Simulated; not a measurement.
```
Sr Ca Al
1.0
     8.13518    0.00000    0.00000
     0.00000    0.00000   -8.13518
     0.00000    8.13518    0.00000
Sr Ca Al
4 4 16
Direct
  0.00000 0.50000 0.00000
  0.50000 0.50000 0.50000
  0.50000 0.00000 0.00000
  0.00000 0.00000 0.50000
  0.25000 0.75000 0.25000
  0.75000 0.75000 0.75000
  0.75000 0.25000 0.25000
  0.25000 0.25000 0.75000
  0.62489 0.62489 0.12489
  0.12489 0.62489 0.62489
  0.12489 0.12489 0.12489
  0.62489 0.12489 0.62489
  0.87511 0.87511 0.12489
  0.37511 0.87511 0.62489
  0.37511 0.37511 0.12489
  0.87511 0.37511 0.62489
  0.87511 0.62489 0.37511
  0.37511 0.62489 0.87511
  0.37511 0.12489 0.37511
  0.87511 0.12489 0.87511
  0.62489 0.87511 0.37511
  0.12489 0.87511 0.87511
  0.12489 0.37511 0.37511
  0.62489 0.37511 0.87511
```

Space group F-43m. The cell comes from a database of computed structures, not from a measurement.

These are results of DFT PBEsol, scalar-relativistic, plane waves, PAW, not measurements.

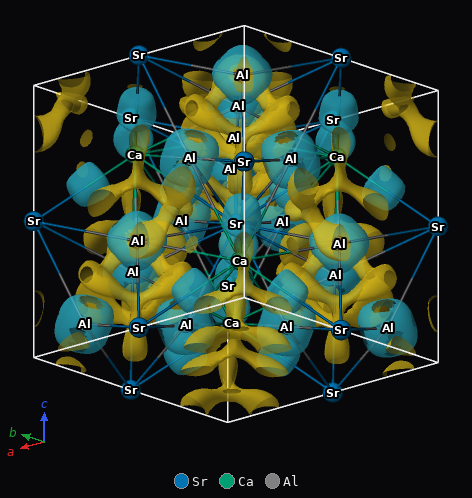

SrCaAl₄. Density of the crystal less the sum of free-atom densities: yellow surfaces at +0.02 and cyan ones at −0.02 e/Å³, in the conventional cell seen at an oblique angle (the regions close to the nuclei are left out). Cores are masked to 1.0 Å (Sr), 1.0 Å (Ca) and 0.8 Å (Al).

In a PAW calculation such maps are meaningful between the atoms, not at the nuclei.

Question: Describe the bonding charge.

Answer: Al–Al (2.87 Å): Δρ is +0.02 e/Å³ at the midpoint.
- Al–Ca (3.37 Å): Δρ is about zero at the midpoint.
- Al–Sr (3.37 Å): Δρ is about zero at the midpoint.
- Ca–Sr (3.52 Å): Δρ is −0.03 e/Å³ at the midpoint.
- Over the whole cell, outside the masked cores, the largest gain, 0.03 e/Å³, lies 1.5 Å from an aluminium nucleus, and the largest loss, 0.03 e/Å³, lies 1.5 Å from a calcium nucleus and 2.1 Å from a strontium one.
- The rearranged charge, half the integral of |Δρ|, is about 0.14 e an atom.
- Bader charges: Sr +1.08, Ca +1.19 and Al −0.57 e. Among metals such charges hang on how the charge between the atoms is shared out.

Run time: 28 s on 2 threads of Arm Neoverse N1, with other jobs on the host, peak memory 0.39 GiB.
